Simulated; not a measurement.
# Which line is the isotropic one? ³¹P in LiFePO₄

LiFePO₄ (space group Imma, No. 74). Its Fe ions each carry a spin of 2, and some of their spin density reaches the other nuclei. That density was computed with PBEsol (U = 4 eV on Fe), relaxed atoms and all moments parallel, and scaled down to the polarisation that a field gives above the ordering temperature, as S(S + 1)/(T − θ), with θ set to zero, which leaves the size of the shifts rough. The spread of the sidebands comes from the dipole fields of the ions. The spectra are drawn for 4.7 T (81.1 MHz) and 298 K, with lines of a set width; real ones are often much broader and then run together.

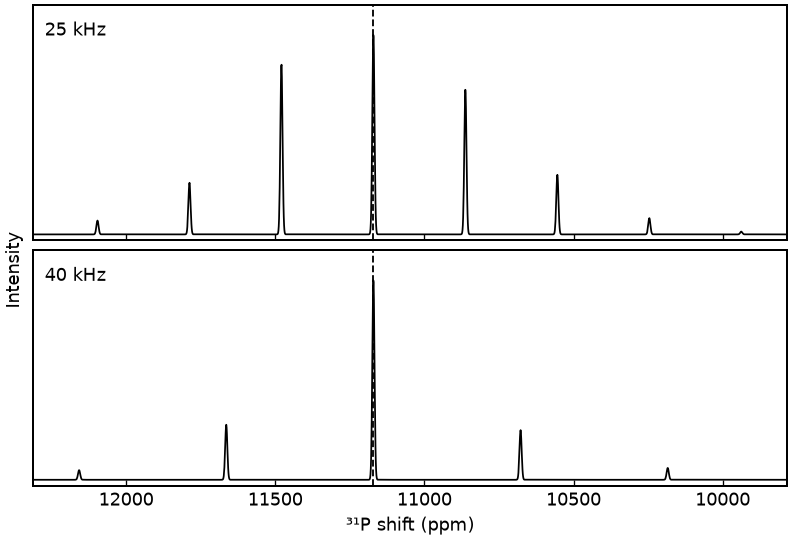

The isotropic line stands at 11171 ppm (dashed) in both spectra. All others are sidebands, 308 ppm apart at 25 kHz and 493 ppm at 40 kHz, so they move when the rate changes and give themselves away. Faster spinning also leaves fewer of them. Orbital shifts and those from an anisotropic g aren't included. The moment is taken as spin alone, though Fe in this state can carry an orbital part. NMR of LiFePO₄ has been measured on another structure (Pnma).

The run (SCF and fields at the nuclei, PBEsol+U, spin-polarised, LiFePO4, 28 atoms, k-mesh 4×4×3, cutoff 420 eV) took 63 s on 4 threads of Arm Neoverse V1, shared host.
